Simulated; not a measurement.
**Molecular dynamics, with input and output: Ga3H2**

The run: molecular dynamics of Ga3H2, multiplicity 2. Method and program: UKS r2SCAN-rvv10/def2-SVP.

The geometry comes from this level: r2SCAN-D4/def2-SVP. Figures and captions count atoms from 1; the log counts them from 0 in places.

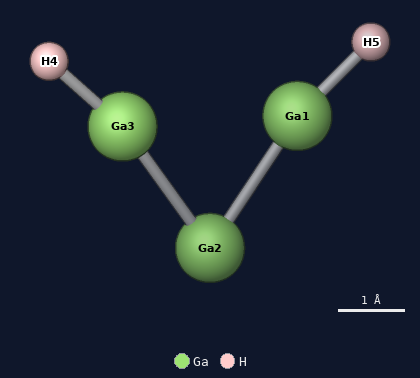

The structure as given in the input (ball-and-stick view, seen at a tilt; atoms are numbered from 1 in the order of the input). Sticks mark near contacts. Bond lengths as drawn: Ga–Ga 2.43 Å and Ga–H 1.59 Å.

The input:
```yaml
crystal:
  periodic: [false, false, false]
  atoms:
    - {symbol: Ga, position_ang: [1.070962, -0.631393, 0.557460]}
    - {symbol: Ga, position_ang: [0.940311, -0.134829, -1.815492]}
    - {symbol: Ga, position_ang: [-1.035424, 0.626653, -0.627113]}
    - {symbol: H, position_ang: [-2.427160, 1.225970, -0.146961]}
    - {symbol: H, position_ang: [1.451311, -1.086401, 2.032106]}
basis:
  gaussian: {orbitals: def2-SVP}
magnetization: {spin_polarized: true, initial_magnetization: 1}
hamiltonian: {xc: {name: r2SCAN}, dispersion: rvv10}
md: {timestep: 0.5 fs, n_steps: 15, ensemble: nvt_nose_hoover, temperature: 500, initial_velocities: maxwell_boltzmann, seed: 64}
scf: {omitted_lower_state_checks: [starts]}
```

Launched with:
```bash
dft run in.yaml --threads 4 --pin off --events-out ev --progress --plain --max-ram 3916MiB
```

Output:
```
Functional definition: r2SCAN+rVV10
  name "r2SCAN+rVV10"
  cite "Furness, Kaplan, Ning, Perdew & Sun, J. Phys. Chem. Lett. 11, 8208 (2020) doi:10.1021/acs.jpclett.0c02405"
  cite "Furness, Kaplan, Ning, Perdew & Sun, J. Phys. Chem. Lett. 11, 9248 (2020) doi:10.1021/acs.jpclett.0c03077"
  cite "Vydrov & Van Voorhis, J. Chem. Phys. 133, 244103 (2010) doi:10.1063/1.3521275"
  cite "Sabatini, Gorni & de Gironcoli, Phys. Rev. B 87, 041108(R) (2013) doi:10.1103/PhysRevB.87.041108"
  cite "Ning et al., Phys. Rev. B 106, 075422 (2022) doi:10.1103/PhysRevB.106.075422"
  parent "r2scan"
  parameter k0 = 0.174
  parameter k1 = 0.065
  parameter a1 = 4.9479
  exchange = r2scan_x(k0 = k0, k1 = k1, a1 = a1)
  correlation = r2scan_c + rvv10(11.95, 0.0093)
these checks for a lower state are left out or cut short: starts
1181 factors; their error is unknown
mean field evaluation 1: about -157139.7216 eV, gradient 2.3e1 eV
mean field evaluation 2: about -157139.4932 eV, gradient 2.8e1 eV
mean field evaluation 4: about -157141.1067 eV, gradient 2.3e0 eV
mean field evaluation 8: about -157141.1386 eV, gradient 1.2e-1 eV
mean field evaluation 16: about -157141.0779 eV, gradient 4.3e-4 eV
mean field -157141.07790799 eV, -5774.8280990705 hartree, gradient 5.1e-5 eV, S^2 0.755417; 0 other end points of the search recorded, 0 dependent functions left out
the calculation of the forces begins
reference -157141.07792337 eV, -5774.8280996355 hartree; 48, 47 occupied and 58, 59 virtual orbitals, 1181 factors
md step     0: t =     0.00 fs  T =   500.0 K  F+E_penalty+E_count = -157141.07790799 eV  E_kin = 0.193890 eV  conserved = -157140.88401799 eV  (36 SCF iters)
these checks for a lower state are left out or cut short: starts, cluster_reference, orbital_swaps, neighbouring_geometries, increment
1181 factors; their error is unknown
mean field -157141.07569316 eV, -5774.8280176768 hartree, gradient 2.5e-5 eV, S^2 0.755420; 0 other end points of the search recorded, 0 dependent functions left out
[... from here on the field's lines of each further geometry are left out, up to the last ...]
md step     1: t =     0.50 fs  T =   494.4 K  F+E_penalty+E_count = -157141.07569316 eV  E_kin = 0.191708 eV  conserved = -157140.88398560 eV  (39 SCF iters)
md step     2: t =     1.00 fs  T =   478.9 K  F+E_penalty+E_count = -157141.06965585 eV  E_kin = 0.185724 eV  conserved = -157140.88393239 eV  (38 SCF iters)
md step     3: t =     1.50 fs  T =   455.7 K  F+E_penalty+E_count = -157141.06059275 eV  E_kin = 0.176728 eV  conserved = -157140.88386575 eV  (39 SCF iters)
md step     4: t =     2.00 fs  T =   427.4 K  F+E_penalty+E_count = -157141.04951966 eV  E_kin = 0.165726 eV  conserved = -157140.88379548 eV  (39 SCF iters)
md step     5: t =     2.50 fs  T =   396.7 K  F+E_penalty+E_count = -157141.03753565 eV  E_kin = 0.153813 eV  conserved = -157140.88372673 eV  (39 SCF iters)
md step     6: t =     3.00 fs  T =   366.4 K  F+E_penalty+E_count = -157141.02572124 eV  E_kin = 0.142064 eV  conserved = -157140.88366496 eV  (39 SCF iters)
md step     7: t =     3.50 fs  T =   339.0 K  F+E_penalty+E_count = -157141.01505341 eV  E_kin = 0.131453 eV  conserved = -157140.88361387 eV  (38 SCF iters)
md step     8: t =     4.00 fs  T =   316.6 K  F+E_penalty+E_count = -157141.00634565 eV  E_kin = 0.122790 eV  conserved = -157140.88357580 eV  (39 SCF iters)
md step     9: t =     4.50 fs  T =   300.9 K  F+E_penalty+E_count = -157141.00020747 eV  E_kin = 0.116684 eV  conserved = -157140.88355212 eV  (39 SCF iters)
md step    10: t =     5.00 fs  T =   292.7 K  F+E_penalty+E_count = -157140.99701911 eV  E_kin = 0.113515 eV  conserved = -157140.88354354 eV  (39 SCF iters)
md step    11: t =     5.50 fs  T =   292.5 K  F+E_penalty+E_count = -157140.99691842 eV  E_kin = 0.113420 eV  conserved = -157140.88355034 eV  (38 SCF iters)
md step    12: t =     6.00 fs  T =   299.9 K  F+E_penalty+E_count = -157140.99979667 eV  E_kin = 0.116292 eV  conserved = -157140.88357206 eV  (39 SCF iters)
md step    13: t =     6.50 fs  T =   314.0 K  F+E_penalty+E_count = -157141.00530411 eV  E_kin = 0.121782 eV  conserved = -157140.88360802 eV  (39 SCF iters)
md step    14: t =     7.00 fs  T =   333.5 K  F+E_penalty+E_count = -157141.01286355 eV  E_kin = 0.129314 eV  conserved = -157140.88365683 eV  (39 SCF iters)
the calculation of the forces begins
reference -157141.02171116 eV, -5774.8260338749 hartree; 48, 47 occupied and 58, 59 virtual orbitals, 1181 factors
these checks for a lower state are left out or cut short: starts
1181 factors; their error is unknown
mean field evaluation 96: about -157141.0895 eV, gradient 2.0e-2 eV
mean field -157141.02169580 eV, -5774.8260333106 hartree, gradient 3.5e-5 eV, S^2 0.755578; 0 other end points of the search recorded, 0 dependent functions left out
the calculation of the forces begins
reference -157141.02171116 eV, -5774.8260338749 hartree; 48, 47 occupied and 58, 59 virtual orbitals, 1181 factors
md step    15: t =     7.50 fs  T =   356.2 K  F+E_penalty+E_count = -157141.02169580 eV  E_kin = 0.138112 eV  conserved = -157140.88371634 eV  (21 SCF iters)
```

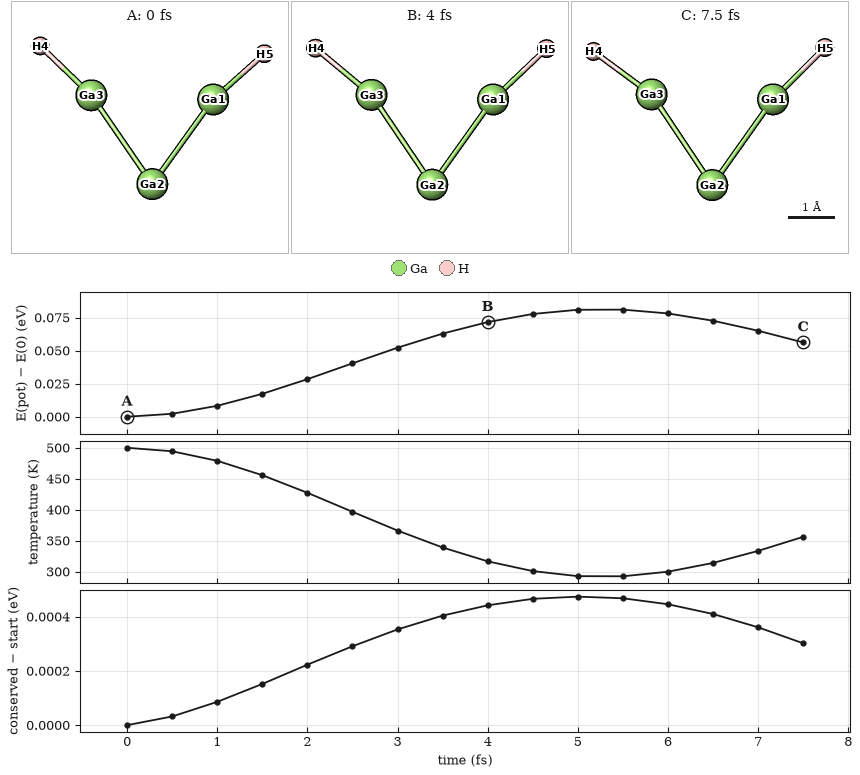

Frames of the molecular dynamics (ball-and-stick, seen at a tilt) above the curves, on which the letters mark them. The trajectory kept here has 16 frames over 7.5 fs. The temperature starts at 500 K, ranges from 292 to 500 K and averages 313 K over the second half. The potential energy ends 0.056 eV above its first value. The conserved quantity stays within 0.00047 eV. After an unweighted best fit of the last frame on the first, the root-mean-square displacement is 0.07 Å.

```
Total energy: -157141.02171116 eV, -5774.8260338749 hartree
Atom 0 at     1.065770    -0.626366     0.561980 Å, force     0.176176    -0.300264     0.661420 eV/Å
Atom 1 at     0.951788    -0.137060    -1.835625 Å, force    -0.116532     0.015062     0.239672 eV/Å
Atom 2 at    -1.039865     0.623105    -0.610545 Å, force    -0.236227     0.197153    -0.165223 eV/Å
Atom 3 at    -2.447689     1.362718    -0.296407 Å, force     0.319970    -0.199026     0.014944 eV/Å
Atom 4 at     1.344282    -1.171091     2.115510 Å, force    -0.143387     0.287075    -0.750812 eV/Å
Dipole moment:    -0.012728     0.011889    -0.012581 e Å
Checks for a lower state left out: starts
```

Trajectory as extended XYZ (Å, eV, eV/Å), 16 frames, from step=0 to step=15:
```
5
Properties=species:S:1:pos:R:3:forces:R:3 step=0 time_fs=0.0 energy=-157141.07791 temperature=500.0
Ga    1.0710   -0.6314    0.5575   -0.0054   0.0057  -0.0136
Ga    0.9403   -0.1348   -1.8155   -0.0141   0.0025   0.0248
Ga   -1.0354    0.6267   -0.6271    0.0144  -0.0075  -0.0020
H    -2.4272    1.2260   -0.1470    0.0040  -0.0007  -0.0046
H     1.4513   -1.0864    2.0321    0.0012  -0.0001  -0.0046
5
Properties=species:S:1:pos:R:3:forces:R:3 step=1 time_fs=0.5 energy=-157141.07569 temperature=494.4
Ga    1.0706   -0.6310    0.5576    0.0465  -0.0584   0.1748
Ga    0.9411   -0.1350   -1.8169   -0.0185   0.0035   0.0326
Ga   -1.0357    0.6264   -0.6260   -0.0580   0.0295   0.0069
H    -2.4333    1.2376   -0.1560    0.0768  -0.0351  -0.0225
H     1.4467   -1.0958    2.0487   -0.0468   0.0605  -0.1918
5
Properties=species:S:1:pos:R:3:forces:R:3 step=2 time_fs=1.0 energy=-157141.06966 temperature=478.9
Ga    1.0702   -0.6306    0.5578    0.0921  -0.1179   0.3452
Ga    0.9419   -0.1351   -1.8182   -0.0229   0.0045   0.0404
Ga   -1.0359    0.6261   -0.6249   -0.1276   0.0660   0.0140
H    -2.4394    1.2491   -0.1651    0.1467  -0.0691  -0.0384
H     1.4419   -1.1051    2.0649   -0.0883   0.1164  -0.3612
5
Properties=species:S:1:pos:R:3:forces:R:3 step=3 time_fs=1.5 energy=-157141.06059 temperature=455.7
Ga    1.0698   -0.6302    0.5579    0.1309  -0.1716   0.4949
Ga    0.9426   -0.1353   -1.8196   -0.0274   0.0054   0.0487
Ga   -1.0361    0.6258   -0.6238   -0.1922   0.1011   0.0185
H    -2.4450    1.2604   -0.1744    0.2119  -0.1017  -0.0518
H     1.4370   -1.1141    2.0802   -0.1232   0.1669  -0.5103
5
Properties=species:S:1:pos:R:3:forces:R:3 step=4 time_fs=2.0 energy=-157141.04952 temperature=427.4
Ga    1.0694   -0.6298    0.5581    0.1630  -0.2190   0.6226
Ga    0.9434   -0.1354   -1.8209   -0.0322   0.0062   0.0576
Ga   -1.0364    0.6256   -0.6227   -0.2503   0.1338   0.0201
H    -2.4502    1.2715   -0.1837    0.2709  -0.1323  -0.0623
H     1.4317   -1.1227    2.0942   -0.1515   0.2113  -0.6381
5
Properties=species:S:1:pos:R:3:forces:R:3 step=5 time_fs=2.5 energy=-157141.03754 temperature=396.7
Ga    1.0691   -0.6295    0.5583    0.1887  -0.2598   0.7282
Ga    0.9442   -0.1356   -1.8223   -0.0373   0.0071   0.0676
Ga   -1.0366    0.6253   -0.6216   -0.3003   0.1635   0.0185
H    -2.4547    1.2823   -0.1932    0.3225  -0.1602  -0.0696
H     1.4261   -1.1307    2.1068   -0.1736   0.2494  -0.7446
5
Properties=species:S:1:pos:R:3:forces:R:3 step=6 time_fs=3.0 energy=-157141.02572 temperature=366.4
Ga    1.0687   -0.6291    0.5585    0.2085  -0.2940   0.8119
Ga    0.9449   -0.1357   -1.8236   -0.0429   0.0079   0.0786
Ga   -1.0369    0.6251   -0.6205   -0.3412   0.1895   0.0136
H    -2.4584    1.2927   -0.2028    0.3656  -0.1847  -0.0738
H     1.4200   -1.1382    2.1175   -0.1899   0.2812  -0.8303
5
Properties=species:S:1:pos:R:3:forces:R:3 step=7 time_fs=3.5 energy=-157141.01505 temperature=339.0
Ga    1.0683   -0.6288    0.5588    0.2226  -0.3215   0.8744
Ga    0.9457   -0.1359   -1.8250   -0.0490   0.0088   0.0909
Ga   -1.0372    0.6248   -0.6194   -0.3724   0.2113   0.0052
H    -2.4612    1.3026   -0.2126    0.3997  -0.2053  -0.0747
H     1.4135   -1.1451    2.1263   -0.2009   0.3068  -0.8958
5
Properties=species:S:1:pos:R:3:forces:R:3 step=8 time_fs=4.0 energy=-157141.00635 temperature=316.6
Ga    1.0680   -0.6284    0.5591    0.2316  -0.3424   0.9164
Ga    0.9465   -0.1360   -1.8263   -0.0557   0.0096   0.1046
Ga   -1.0375    0.6246   -0.6183   -0.3931   0.2284  -0.0064
H    -2.4631    1.3121   -0.2226    0.4242  -0.2218  -0.0725
H     1.4066   -1.1511    2.1329   -0.2071   0.3262  -0.9420
5
Properties=species:S:1:pos:R:3:forces:R:3 step=9 time_fs=4.5 energy=-157141.00021 temperature=300.9
Ga    1.0677   -0.6281    0.5594    0.2358  -0.3568   0.9384
Ga    0.9473   -0.1362   -1.8277   -0.0628   0.0104   0.1197
Ga   -1.0378    0.6243   -0.6172   -0.4031   0.2405  -0.0213
H    -2.4640    1.3210   -0.2328    0.4390  -0.2337  -0.0673
H     1.3991   -1.1564    2.1373   -0.2089   0.3396  -0.9695
5
Properties=species:S:1:pos:R:3:forces:R:3 step=10 time_fs=5.0 energy=-157140.99702 temperature=292.7
Ga    1.0673   -0.6278    0.5598    0.2356  -0.3646   0.9411
Ga    0.9480   -0.1363   -1.8290   -0.0706   0.0112   0.1363
Ga   -1.0381    0.6241   -0.6160   -0.4021   0.2473  -0.0392
H    -2.4639    1.3294   -0.2432    0.4437  -0.2407  -0.0593
H     1.3911   -1.1609    2.1393   -0.2066   0.3469  -0.9789
5
Properties=species:S:1:pos:R:3:forces:R:3 step=11 time_fs=5.5 energy=-157140.99692 temperature=292.5
Ga    1.0670   -0.6275    0.5601    0.2313  -0.3659   0.9245
Ga    0.9488   -0.1365   -1.8303   -0.0789   0.0120   0.1543
Ga   -1.0384    0.6239   -0.6149   -0.3901   0.2486  -0.0599
H    -2.4626    1.3372   -0.2536    0.4384  -0.2428  -0.0486
H     1.3827   -1.1646    2.1390   -0.2007   0.3481  -0.9702
5
Properties=species:S:1:pos:R:3:forces:R:3 step=12 time_fs=6.0 energy=-157140.99980 temperature=299.9
Ga    1.0667   -0.6272    0.5606    0.2230  -0.3603   0.8887
Ga    0.9495   -0.1366   -1.8317   -0.0876   0.0128   0.1738
Ga   -1.0388    0.6237   -0.6138   -0.3672   0.2443  -0.0832
H    -2.4603    1.3444   -0.2642    0.4231  -0.2397  -0.0356
H     1.3737   -1.1674    2.1364   -0.1912   0.3430  -0.9436
5
Properties=species:S:1:pos:R:3:forces:R:3 step=13 time_fs=6.5 energy=-157141.00530 temperature=314.0
Ga    1.0664   -0.6269    0.5610    0.2109  -0.3478   0.8332
Ga    0.9503   -0.1368   -1.8330   -0.0969   0.0136   0.1945
Ga   -1.0391    0.6235   -0.6127   -0.3337   0.2342  -0.1088
H    -2.4570    1.3511   -0.2749    0.3980  -0.2314  -0.0205
H     1.3643   -1.1694    2.1315   -0.1784   0.3313  -0.8985
5
Properties=species:S:1:pos:R:3:forces:R:3 step=14 time_fs=7.0 energy=-157141.01286 temperature=333.5
Ga    1.0661   -0.6266    0.5615    0.1953  -0.3279   0.7576
Ga    0.9510   -0.1369   -1.8343   -0.1066   0.0144   0.2166
Ga   -1.0395    0.6233   -0.6116   -0.2898   0.2185  -0.1362
H    -2.4528    1.3571   -0.2857    0.3635  -0.2178  -0.0035
H     1.3545   -1.1706    2.1245   -0.1624   0.3128  -0.8345
5
Properties=species:S:1:pos:R:3:forces:R:3 step=15 time_fs=7.5 energy=-157141.02170 temperature=356.2
Ga    1.0658   -0.6264    0.5620    0.1762  -0.3003   0.6614
Ga    0.9518   -0.1371   -1.8356   -0.1165   0.0151   0.2397
Ga   -1.0399    0.6231   -0.6105   -0.2362   0.1972  -0.1652
H    -2.4477    1.3627   -0.2964    0.3200  -0.1990   0.0149
H     1.3443   -1.1711    2.1155   -0.1434   0.2871  -0.7508
```

Key numbers:

| quantity | value |
| --- | --- |
| outcome | finished |
| mean temperature over the second half | 313 K |
| trajectory | 15 steps, 7.5 fs |
| ensemble | nvt_nose_hoover |
| temperature in the input | 500 K |
| time step | 0.5 fs |
| potential energy (last step) | −157141.0217 eV |
| ⟨S²⟩ (last step) | 0.756 |
| SCF solution under orbital rotations (last step) | stable |
| largest force (length of the vector) (last step) | 0.817 eV/Å |
| dipole moment (last step) | 0.10 D |
| hardware | 4 threads of Arm Neoverse V2, 23 GiB of memory available, shared host |
| wall time | 84 s (CPU time 5.4 min) |
| peak memory | 0.37 GiB |

Notes:

So short a trajectory is not equilibrated. The temperature stays far from the 500 K of the thermostat over the second half: the run isn't equilibrated.
